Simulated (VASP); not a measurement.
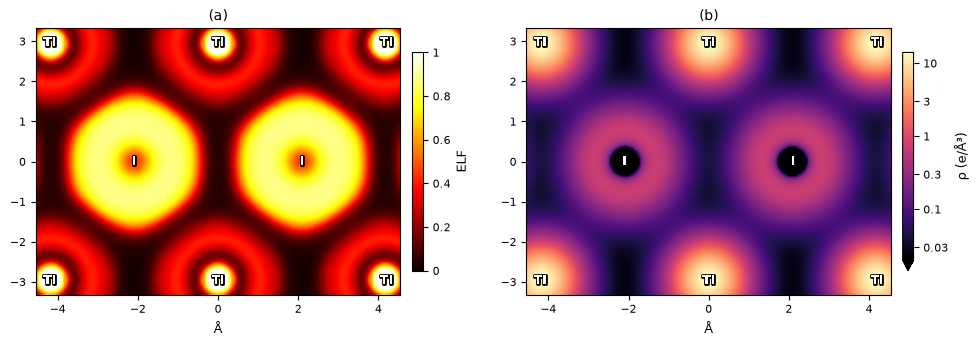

*TlI. (a) ELF; (b) valence charge density (pseudo) on the (11̄0) plane of the conventional cell.*

Space group Pm-3m.

Computed with Kohn-Sham DFT of a periodic cell, PBE, VASP PAW PBE potentials, gw, light (VASP 6.6.1).

In a PAW calculation such maps are meaningful between the atoms, not at the nuclei.

Interpret the plot.

Answer. Atoms in the plane: Tl and I.
Tl–I (3.64 Å): the density is about 0.09 e/Å³ at the midpoint; the ELF is about 0.15 at the midpoint.
Between the atoms the lowest density in this plane is 0.03 e/Å³.

Does the calculation give a band gap?

Answer. It is gapped, with a Kohn–Sham gap of 3.1 eV on the k-point mesh (the band edges may lie off the mesh, which would make the gap smaller).

Cost: the PBE single point behind this (2 atoms in its input) took 11 s of wall time on one MPI rank of Intel Xeon Platinum 8259CL (Skylake/Cascade Lake). The command was `mpirun -np 1 vasp_std > vasp.out`. The host was shared with other jobs.
